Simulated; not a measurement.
Single-point calculation, with input and output: EuMg15O16 (charge +1) (part 1 of 2)

EuMg15O16 (defect cell, 32 atoms in the cell, total charge +1), computed with DFT PBE+U, scalar-relativistic, plane waves, PAW, Ueff = 6 eV on Eu f, spin-polarised.

The structure derives from a Materials Project entry. It belongs to a series of runs on one base structure; here: search for the state of the open shells. Figures and captions count atoms from 1; the log counts them from 0 in places.

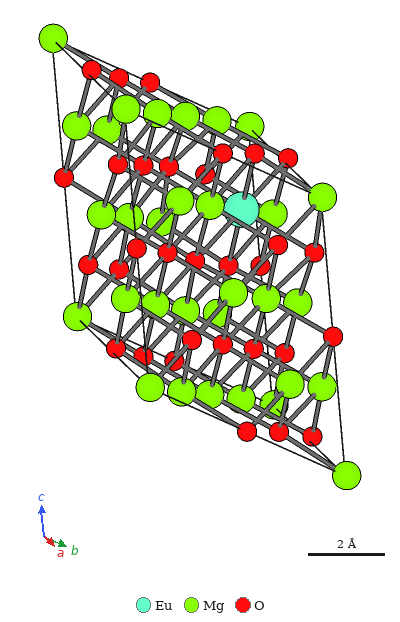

The structure (ball-and-stick view of the cell of the calculation, seen slightly off an axis). An atom can appear more than once, as a periodic image.

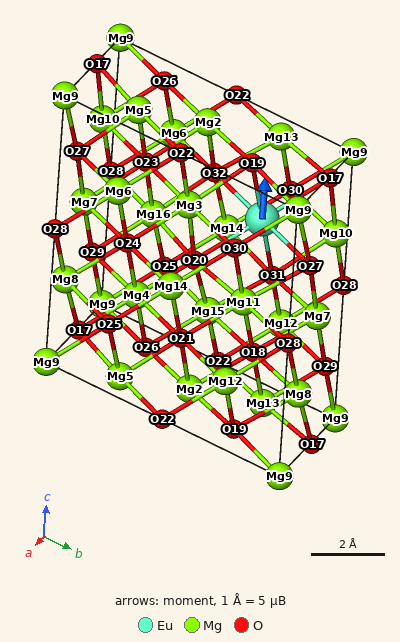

Magnetic moments of the sites as blue arrows (ball-and-stick view of the cell of the calculation, seen slightly off an axis; atoms are numbered from 1 in the order of the input); small moments hardly show. The run is collinear, so the axis drawn is arbitrary. Site moments: Eu1 (5.86 μB). They are counted near the atoms and needn't add up to the moment of the cell.

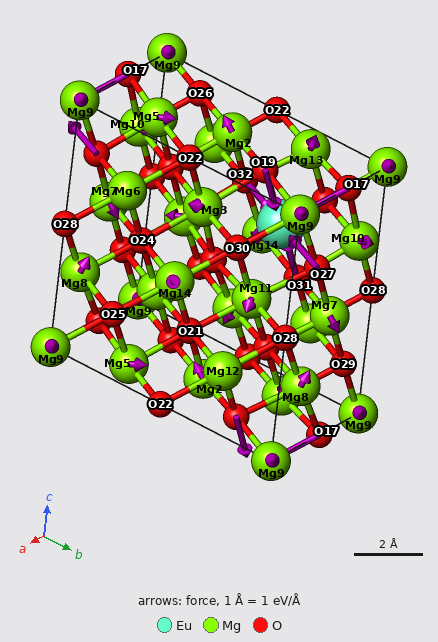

Forces on the atoms as pink arrows (ball-and-stick view of the cell of the calculation, seen slightly off an axis; atoms are numbered from 1 in the order of the input); the smallest are left out. The largest act on O17, O19, O20, O27, O31, O32 (1.77 eV/Å); Mg2, Mg3, Mg5, Mg7, Mg8, Mg9 and 6 more (0.59 eV/Å). 

The input and output of the run follow.

Input:
```yaml
crystal:
  lattice:
    - [4.2535896643, 4.2535896643, 4.2535896643]
    - [-4.2535896643, 4.2535896643, -4.2535896643]
    - [-4.2535896643, -4.2535896643, 4.2535896643]
  atoms:
    - { symbol: Eu, position: [0.5, 0.75, 0.75], spin: 6.0 }
    - { symbol: Mg, position: [0.5, 0.4955011109, 0.0044988891] }
    - { symbol: Mg, position: [0.7544988891, 0.4955011109, 0.75] }
    - { symbol: Mg, position: [0.5, 0.25, 0.25] }
    - { symbol: Mg, position: [0.7544988891, 0.2589977783, 0.0044988891] }
    - { symbol: Mg, position: [0.0, 0.25, 0.75] }
    - { symbol: Mg, position: [0.5, 0.0044988891, 0.4955011109] }
    - { symbol: Mg, position: [0.7544988891, 0.0044988891, 0.2589977783] }
    - { symbol: Mg, position: [0.0089977783, 0.0044988891, 0.0044988891] }
    - { symbol: Mg, position: [0.2455011109, 0.0044988891, 0.75] }
    - { symbol: Mg, position: [0.7544988891, 0.75, 0.4955011109] }
    - { symbol: Mg, position: [0.0, 0.75, 0.25] }
    - { symbol: Mg, position: [0.2455011109, 0.75, 0.0044988891] }
    - { symbol: Mg, position: [-0.0089977783, 0.4955011109, 0.4955011109] }
    - { symbol: Mg, position: [0.2455011109, 0.4955011109, 0.2410022217] }
    - { symbol: Mg, position: [0.2455011109, 0.2410022217, 0.4955011109] }
    - { symbol: O, position: [0.5, 0.0202603615, 0.0202603615] }
    - { symbol: O, position: [0.5, 0.75, 0.25] }
    - { symbol: O, position: [0.7702603615, 0.75, 0.0202603615] }
    - { symbol: O, position: [0.5, 0.4797396385, 0.4797396385] }
    - { symbol: O, position: [0.75, 0.5, 0.25] }
    - { symbol: O, position: [0.0, 0.5, 0.0] }
    - { symbol: O, position: [0.5, 0.25, 0.75] }
    - { symbol: O, position: [0.75, 0.25, 0.5] }
    - { symbol: O, position: [0.0, 0.25, 0.25] }
    - { symbol: O, position: [0.25, 0.25, 0.0] }
    - { symbol: O, position: [0.7702603615, 0.0202603615, 0.75] }
    - { symbol: O, position: [0.0, 0.0, 0.5] }
    - { symbol: O, position: [0.25, 0.0, 0.25] }
    - { symbol: O, position: [0.0, 0.75, 0.75] }
    - { symbol: O, position: [0.2297396385, 0.75, 0.4797396385] }
    - { symbol: O, position: [0.2297396385, 0.4797396385, 0.75] }
  host:
    lattice:
      - [0.0, 2.1267948322, 2.1267948322]
      - [2.1267948322, 0.0, 2.1267948322]
      - [2.1267948322, 2.1267948322, 0.0]
    atoms:
      - { symbol: Mg, position: [0.0, 0.0, 0.0] }
      - { symbol: O, position: [0.5, 0.5, 0.5] }
total_charge: 1
basis:
  ecutwfc: 420
  xc_grid: 2
kpoints:
  mp_grid: { grid: [1, 1, 1], shift: [0.0, 0.0, 0.0] }
hamiltonian:
  xc: pbe
  hubbard: { sites: [{ species: Eu, l: f, u_eff: 6.0 }] }
scf:
  occupations: { method: gaussian, width: 0.02 }
output:
  forces: true
  stress: false
  eigenvalues: true
  populations: true
  hubbard: { sites: [{ species: Eu, l: f }] }
magnetization:
  spin_polarized: true
```

Launch command:
```bash
dft run input.yaml --threads 8 --pin off --max-ram 16384MiB --backend cpu --events-out ev --progress --plain --runs-dir out
```

Output:
```
Eu: projections on atomic orbitals take those of the free atom [Kr 4d10] 4f7 5s2 5p6 5d0 6s2, of charge +0.00 (hamiltonian.pseudopotentials.projection_atoms); the dataset's partial waves leave at most 1.0e-3 of an orbital's norm unspanned inside its sphere
Mg: projections on atomic orbitals take those of the free atom [He] 2s2 2p6 3s2, of charge +0.00 (hamiltonian.pseudopotentials.projection_atoms); the dataset's partial waves leave at most 2.0e-8 of an orbital's norm unspanned inside its sphere
O: projections on atomic orbitals take those of the free atom [He] 2s2 2p4, of charge +0.00 (hamiltonian.pseudopotentials.projection_atoms); the dataset's partial waves leave at most 1.9e-8 of an orbital's norm unspanned inside its sphere
Engine: dft, x86_64-unknown-linux-gnu
Pseudopotentials: kind: paw
Pseudopotential: Eu, paw, valence charge 17, recommended cutoff 420 eV (normal), Eu.paw
Pseudopotential: Mg, paw, valence charge 10, recommended cutoff 420 eV (normal), Mg.paw
Pseudopotential: O, paw, valence charge 6, recommended cutoff 420 eV (normal), O.paw
Functional definition: PBE
  parameter kappa = 0.804
  parameter beta = 0.06672455060314922
  exchange = pbe_x(kappa = kappa, mu = beta*pi^2/3)
  correlation = pbe_c(beta = beta)
Crystal: 32 atoms, lattice volume = 307.841 Å³
Basis set: ecut = 420 eV, 6051 PW (Γ), exchange–correlation on 100×100×100 points (8 copies of the dense FFT grid, shifted against one another)
Bands: 166, of which v1, the nominal top of the filled ones, is band 131 counted from 1 (130 counted from 0)
Symmetry: 48 space group operations
Space group: Im-3m (ITA 229), of the structure as read, at distance tolerance 6.8e-5 Å
Magnetic group: BNS 229.140 (UNI 1642), of the structure as read, at distance tolerance 6.8e-5 Å
k-points: 1
Non-local potential: Eu, projectors of the file, l = 0: 3, l = 1: 2, l = 2: 2, l = 3: 3
Non-local potential: Mg, projectors of the file, l = 0: 3, l = 1: 2, l = 2: 1
Non-local potential: O, projectors of the file, l = 0: 2, l = 1: 2, l = 2: 1
PAW form: soft (Blöchl's): semilocal exchange-correlation on the pseudo side does not see the compensation charge
PAW one-centre angular grid: Eu, 590 points (default); XC on 64 Gauss nodes
PAW one-centre angular grid: Mg, 110 points (default); XC on 64 Gauss nodes
PAW one-centre angular grid: O, 110 points (default); XC on 64 Gauss nodes
Initial density: superposition of atomic densities (chi_scale 0.1, normalization cell, long waves kept (reshape's long-wave potential 0.12 eV rms))
Starting moments: Σ|m| = 6 μB on 1 of 32 sites
Initial wavefunctions: pseudopotential atomic-orbital guess
Functional: x = pbe(κ = 0.804, μ = 0.2195149727645171), c = pbe(β = 0.06672455060314922)
SCF iter   1: F=—  HF=-46754.414493 eV  |F-HF|=—  |Δ(HF+E_count)|=         —  Δρ=1.04e-1 (↑1.03e-1 ↓1.04e-1)  dr2=1.20e1  dr2_m=2.59e1  M=6.000 μB ∫|m|=6.974 μB  β_m=1.00  ethr=3.10e-3  ⟨swp⟩=6.0  Hψ=1382  notcnv=0
preconditioner: auto → Resta (q_TF=auto, 2.656 Å⁻¹)  ε∞=3.7  [insulator: Δε(μ)=3.643 eV  Ē_g=15.150 eV  σ=0.020 eV  W_gap=0.67  n_scr=86 (ndim 8)  ℏωp=25.0 eV  f_vac=0.000  D(μ)=77.13/eV (n_scr^D=1552)  ε∞_Penn≈3.7]
spin=Collinear: Resta preconditioning applied to the charge; magnetization (m = ρ↑ − ρ↓) channel mixes plain (no charge-response kernel on spin).
SCF iter   2: F=—  HF=-46745.572514 eV  |F-HF|=—  |Δ(HF+E_count)|=    8.84e0  Δρ=3.27e-2 (↑3.27e-2 ↓2.96e-2)  dr2=5.97e0  dr2_m=4.89e-1  M=6.000 μB ∫|m|=7.302 μB  β_m=1.00  ethr=3.10e-3  ⟨swp⟩=2.5  Hψ=612  notcnv=0  defer=54
SCF iter   3: F=—  HF=-46748.687679 eV  |F-HF|=—  |Δ(HF+E_count)|=    3.12e0  Δρ=2.50e-2 (↑2.50e-2 ↓7.45e-3)  dr2=2.50e0  dr2_m=4.13e-1  M=6.000 μB ∫|m|=6.564 μB  β_m=0.30  ethr=2.28e-3  ⟨swp⟩=2.5  Hψ=773  notcnv=0  defer=57
SCF iter   4: F=—  HF=-46751.710619 eV  |F-HF|=—  |Δ(HF+E_count)|=    3.02e0  Δρ=6.74e-3 (↑6.74e-3 ↓5.45e-3)  dr2=1.97e-1  dr2_m=2.15e-2  M=6.000 μB ∫|m|=6.950 μB  β_m=0.30  ethr=9.54e-4  ⟨swp⟩=3.5  Hψ=640  notcnv=0  defer=53
SCF iter   5: F=—  HF=-46753.692956 eV  |F-HF|=—  |Δ(HF+E_count)|=    1.98e0  Δρ=9.57e-3 (↑9.57e-3 ↓3.93e-3)  dr2=4.65e-1  dr2_m=4.05e-2  M=6.000 μB ∫|m|=7.343 μB  β_m=1.00  ethr=7.51e-5  ⟨swp⟩=4.0  Hψ=627  notcnv=0  defer=54
SCF iter   6: F=—  HF=-46754.549465 eV  |F-HF|=—  |Δ(HF+E_count)|=   8.57e-1  Δρ=7.73e-3 (↑7.73e-3 ↓1.70e-3)  dr2=1.68e-1  dr2_m=5.46e-2  M=6.000 μB ∫|m|=6.905 μB  β_m=0.30  ethr=7.51e-5  ⟨swp⟩=3.5  Hψ=499  notcnv=0  defer=54
SCF iter   7: F=—  HF=-46754.934553 eV  |F-HF|=—  |Δ(HF+E_count)|=   3.85e-1  Δρ=4.00e-3 (↑4.00e-3 ↓1.03e-3)  dr2=4.83e-2  dr2_m=1.49e-2  M=6.000 μB ∫|m|=6.963 μB  β_m=1.00  ethr=6.41e-5  ⟨swp⟩=2.0  Hψ=545  notcnv=0  defer=58
SCF iter   8: F=—  HF=-46755.157487 eV  |F-HF|=—  |Δ(HF+E_count)|=   2.23e-1  Δρ=1.12e-3 (↑8.61e-4 ↓1.12e-3)  dr2=9.87e-4  dr2_m=2.54e-3  M=6.000 μB ∫|m|=7.033 μB  β_m=1.00  ethr=1.85e-5  ⟨swp⟩=2.5  Hψ=440  notcnv=0  defer=58
SCF iter   9: F=—  HF=-46755.214966 eV  |F-HF|=—  |Δ(HF+E_count)|=   5.75e-2  Δρ=3.63e-4 (↑3.63e-4 ↓1.63e-4)  dr2=8.93e-4  dr2_m=6.95e-5  M=6.000 μB ∫|m|=7.037 μB  β_m=0.30  ethr=3.77e-7  ⟨swp⟩=2.5  Hψ=603  notcnv=0  defer=58
SCF iter  10: F=—  HF=-46755.256303 eV  |F-HF|=—  |Δ(HF+E_count)|=   4.13e-2  Δρ=1.45e-4 (↑1.45e-4 ↓1.11e-4)  dr2=6.67e-6  dr2_m=4.26e-5  M=6.000 μB ∫|m|=7.051 μB  β_m=1.00  ethr=3.41e-7  ⟨swp⟩=2.5  Hψ=472  notcnv=0  defer=58
SCF iter  11: F=—  HF=-46755.276991 eV  |F-HF|=—  |Δ(HF+E_count)|=   2.07e-2  Δρ=3.37e-4 (↑3.37e-4 ↓9.11e-5)  dr2=5.92e-4  dr2_m=5.48e-5  M=6.000 μB ∫|m|=7.066 μB  β_m=1.00  ethr=2.55e-9  ⟨swp⟩=3.5  Hψ=728  notcnv=0  defer=58
SCF iter  12: F=—  HF=-46755.287944 eV  |F-HF|=—  |Δ(HF+E_count)|=   1.10e-2  Δρ=2.19e-4 (↑2.19e-4 ↓8.55e-5)  dr2=2.94e-4  dr2_m=1.97e-5  M=6.000 μB ∫|m|=7.067 μB  β_m=1.00  ethr=2.55e-9  ⟨swp⟩=3.5  Hψ=675  notcnv=0  defer=58
SCF iter  13: F=—  HF=-46755.293158 eV  |F-HF|=—  |Δ(HF+E_count)|=   5.21e-3  Δρ=4.00e-4 (↑4.00e-4 ↓4.01e-5)  dr2=4.76e-4  dr2_m=1.34e-4  M=6.000 μB ∫|m|=7.051 μB  β_m=0.30  ethr=2.55e-9  ⟨swp⟩=3.5  Hψ=630  notcnv=0  defer=58
SCF iter  14: F=—  HF=-46755.295591 eV  |F-HF|=—  |Δ(HF+E_count)|=   2.43e-3  Δρ=1.76e-4 (↑1.76e-4 ↓4.37e-5)  dr2=1.48e-4  dr2_m=1.67e-5  M=6.000 μB ∫|m|=7.067 μB  β_m=1.00  ethr=2.55e-9  ⟨swp⟩=3.0  Hψ=641  notcnv=0  defer=58
SCF iter  15: F=—  HF=-46755.296903 eV  |F-HF|=—  |Δ(HF+E_count)|=   1.31e-3  Δρ=2.23e-4 (↑2.23e-4 ↓2.32e-5)  dr2=1.47e-4  dr2_m=4.17e-5  M=6.000 μB ∫|m|=7.057 μB  β_m=0.30  ethr=2.55e-9  ⟨swp⟩=3.0  Hψ=628  notcnv=0  defer=58
SCF iter  16: F=—  HF=-46755.297511 eV  |F-HF|=—  |Δ(HF+E_count)|=   6.09e-4  Δρ=1.91e-5 (↑1.81e-5 ↓1.91e-5)  dr2=1.00e-6  dr2_m=7.80e-7  M=6.000 μB ∫|m|=7.063 μB  β_m=0.30  ethr=2.55e-9  ⟨swp⟩=3.0  Hψ=483  notcnv=0  defer=58
Mixer restart at iter 16: flushing history
spin-set hold released at iteration 16 (settled: charge residual and site-moment steps within their bounds): the magnetisation degrees of freedom join the quasi-Newton model from the next iteration; the mixer history was flushed
SCF iter  17: F=—  HF=-46755.297837 eV  |F-HF|=—  |Δ(HF+E_count)|=   3.26e-4  Δρ=4.62e-5 (↑4.62e-5 ↓2.23e-5)  dr2=1.24e-5  dr2_m=1.31e-6  M=6.000 μB ∫|m|=7.065 μB  β_m=0.65  ethr=3.82e-10  ⟨swp⟩=3.0  Hψ=548  notcnv=0  defer=58
SCF iter  18: F=—  HF=-46755.298281 eV  |F-HF|=—  |Δ(HF+E_count)|=   4.43e-4  Δρ=5.95e-4 (↑5.95e-4 ↓2.36e-5)  dr2=1.24e-3  dr2_m=2.51e-4  M=6.000 μB ∫|m|=7.049 μB  β_m=0.39  ethr=3.82e-10  ⟨swp⟩=4.0  Hψ=786  notcnv=0  defer=58  recentre
SCF iter  19: F=—  HF=-46755.298164 eV  |F-HF|=—  |Δ(HF+E_count)|=   1.17e-4  Δρ=1.71e-5 (↑1.34e-5 ↓1.71e-5)  dr2=8.58e-7  dr2_m=5.21e-7  M=6.000 μB ∫|m|=7.065 μB  β_m=0.67  ethr=3.82e-10  ⟨swp⟩=3.5  Hψ=691  notcnv=0  defer=58
SCF iter  20: F=—  HF=-46755.298171 eV  |F-HF|=—  |Δ(HF+E_count)|=   6.96e-6  Δρ=8.57e-6 (↑8.57e-6 ↓6.40e-6)  dr2=2.48e-8  dr2_m=1.53e-7  M=6.000 μB ∫|m|=7.065 μB  β_m=0.84  ethr=3.82e-11  ⟨swp⟩=10.0  Hψ=1698  notcnv=0
SCF iter  21: F=—  HF=-46755.298171 eV  |F-HF|=—  |Δ(HF+E_count)|=   1.69e-7  Δρ=8.11e-6 (↑8.11e-6 ↓7.65e-7)  dr2=2.35e-7  dr2_m=4.53e-8  M=6.000 μB ∫|m|=7.065 μB  β_m=0.92  ethr=9.47e-12  ⟨swp⟩=3.5  Hψ=840  notcnv=0
SCF iter  22: F=-46755.298171 eV  HF=-46755.298171 eV  |F-HF|=7.31e-9  |Δ(HF+E_count)|=   1.73e-8  Δρ=1.13e-6 (↑1.13e-6 ↓6.41e-7)  dr2=6.91e-9  dr2_m=5.42e-10  M=6.000 μB ∫|m|=7.065 μB  ethr=9.47e-12  ⟨swp⟩=2.5  Hψ=899  notcnv=0
SCF 1 converged in 22 iterations: F = -46755.298171 eV  dr2 = 6.91e-9
  greatest PAW one-centre occupation: 1.000 electrons in one spin orbital (limit 2), on the Eu atom at site 0 (counted from 0), in its partial waves of l = 0
Symmetry: 16 space group operations
Initial density: read from a saved state, or passed on in memory by an earlier SCF of this step, an earlier step, the calling program or the single point that the run made first
Starting moments: Σ|m| = 6 μB on 1 of 32 sites; this step starts from the density that it was given
SCF iter   1: F=—  HF=-46756.928928 eV  |F-HF|=—  |Δ(HF+E_count)|=         —  Δρ=2.75e-2 (↑2.75e-2 ↓5.93e-7)  dr2=2.11e0  dr2_m=5.33e-1  M=6.000 μB ∫|m|=6.277 μB  ethr=3.82e-7  ⟨swp⟩=1.0  Hψ=2583  notcnv=0
preconditioner: auto → Resta (q_TF=auto, 2.656 Å⁻¹)  ε∞=3.6  [insulator: Δε(μ)=4.335 eV  Ē_g=15.405 eV  σ=0.020 eV  W_gap=1.00  n_scr=86 (ndim 8)  ℏωp=25.0 eV  f_vac=0.000  D(μ)=0.00/eV (n_scr^D=0)  ε∞_Penn≈3.6]
spin=Collinear: Resta preconditioning applied to the charge; magnetization (m = ρ↑ − ρ↓) channel mixes plain (no charge-response kernel on spin).
SCF iter   2: F=—  HF=-46756.291519 eV  |F-HF|=—  |Δ(HF+E_count)|=         —  Δρ=8.68e-3 (↑8.68e-3 ↓1.98e-3)  dr2=1.85e-1  dr2_m=5.06e-2  M=6.000 μB ∫|m|=6.490 μB  ethr=3.82e-7  ⟨swp⟩=2.0  Hψ=1908  notcnv=0
SCF iter   3: F=—  HF=-46756.244137 eV  |F-HF|=—  |Δ(HF+E_count)|=   4.74e-2  Δρ=1.46e-3 (↑1.46e-3 ↓5.10e-4)  dr2=1.27e-2  dr2_m=8.43e-4  M=6.000 μB ∫|m|=6.290 μB  ethr=3.82e-7  ⟨swp⟩=2.0  Hψ=1130  notcnv=0
SCF iter   4: F=—  HF=-46756.240861 eV  |F-HF|=—  |Δ(HF+E_count)|=   3.28e-3  Δρ=4.37e-4 (↑3.79e-4 ↓4.37e-4)  dr2=1.66e-3  dr2_m=2.19e-5  M=6.000 μB ∫|m|=6.260 μB  ethr=3.82e-7  ⟨swp⟩=1.0  Hψ=881  notcnv=0
SCF iter   5: F=—  HF=-46756.240479 eV  |F-HF|=—  |Δ(HF+E_count)|=   3.83e-4  Δρ=1.06e-4 (↑1.06e-4 ↓5.65e-5)  dr2=8.14e-5  dr2_m=3.49e-6  M=6.000 μB ∫|m|=6.257 μB  ethr=3.82e-7  ⟨swp⟩=1.0  Hψ=896  notcnv=0
SCF iter   6: F=—  HF=-46756.240456 eV  |F-HF|=—  |Δ(HF+E_count)|=   2.32e-5  Δρ=7.49e-6 (↑7.49e-6 ↓5.66e-6)  dr2=3.90e-7  dr2_m=2.60e-8  M=6.000 μB ∫|m|=6.253 μB  ethr=3.11e-8  ⟨swp⟩=1.0  Hψ=683  notcnv=0
SCF iter   7: F=-46756.240455 eV  HF=-46756.240455 eV  |F-HF|=1.94e-9  |Δ(HF+E_count)|=   9.35e-8  Δρ=1.09e-6 (↑5.17e-7 ↓1.09e-6)  dr2=2.94e-9  dr2_m=1.02e-9  M=6.000 μB ∫|m|=6.253 μB  ethr=3.82e-11  ⟨swp⟩=1.5  Hψ=798  notcnv=0
SCF iter   8: F=-46756.240455 eV  HF=-46756.240455 eV  |F-HF|=1.95e-9  |Δ(HF+E_count)|=  2.91e-11  Δρ=1.09e-6 (↑5.18e-7 ↓1.09e-6)  dr2=2.95e-9  dr2_m=1.02e-9  M=6.000 μB ∫|m|=6.253 μB  ethr=1.12e-12  ⟨swp⟩=1.0  Hψ=1054  notcnv=0
SCF 2 converged in 8 iterations: F = -46756.240455 eV  dr2 = 2.95e-9
  greatest PAW one-centre occupation: 1.000 electrons in one spin orbital (limit 2), on the Mg atom at site 5 (counted from 0), in its partial waves of l = 0
Symmetry: 12 space group operations
```

Run time: the PBE+U single point behind this (32 atoms in its input) took 81 s of wall time on 8 threads of Intel Xeon at 2.5 GHz (Skylake/Cascade Lake), with a peak memory of 0.76 GiB. The machine was shared, and the program was a development build.
